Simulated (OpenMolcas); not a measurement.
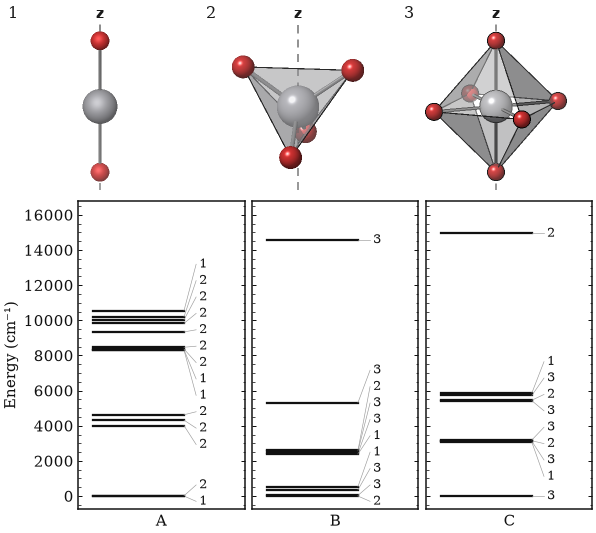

V³⁺ (3d²) among point charges in three arrangements (top) and its lowest levels in each (bottom, numbers are degeneracies). Level of the calculation: state-averaged CASSCF, active space 2 electrons in the shell 3d, basis ANO-RCC-VDZP, DKH2 scalar Hamiltonian, spin-orbit coupling by RASSI with atomic mean-field integrals (OpenMolcas).

(1) 2 point charges of −3 e at 1.96 Å, arranged as: linear (D∞h)
(2) 4 point charges of −1 e at 1.6 Å, arranged as: tetrahedron (Td)
(3) 6 point charges of −1 e at 2.01 Å, arranged as: octahedron (Oh)

> Match the level schemes to the arrangements.

A is (1). The ground level is non-degenerate, 100 % from states of spin multiplicity 3. The next level lies at 18 cm⁻¹. B is (3). The ground level is E, doubly degenerate, 100 % from states of spin multiplicity 3. Its principal g values are all close to zero. The next level lies at 35 cm⁻¹ (T₂). C is (2). The ground level is T₂, 3-fold degenerate, 100 % from states of spin multiplicity 3. The next level lies at 3,050 cm⁻¹ (A₂).

Limits of the model: point charges lack covalency, field too small at true ligand charges.

Cost: 3 timed runs behind this needed 4.3 to 5.3 s of wall time each, on one thread of Arm Neoverse V1 or Arm Neoverse V2 (where recorded). Launch command: `OMP_NUM_THREADS=1 MOLCAS_MEM=1689 MOLCAS_PROJECT=a pymolcas a.inp > a.log`. Some hosts were shared with other jobs.
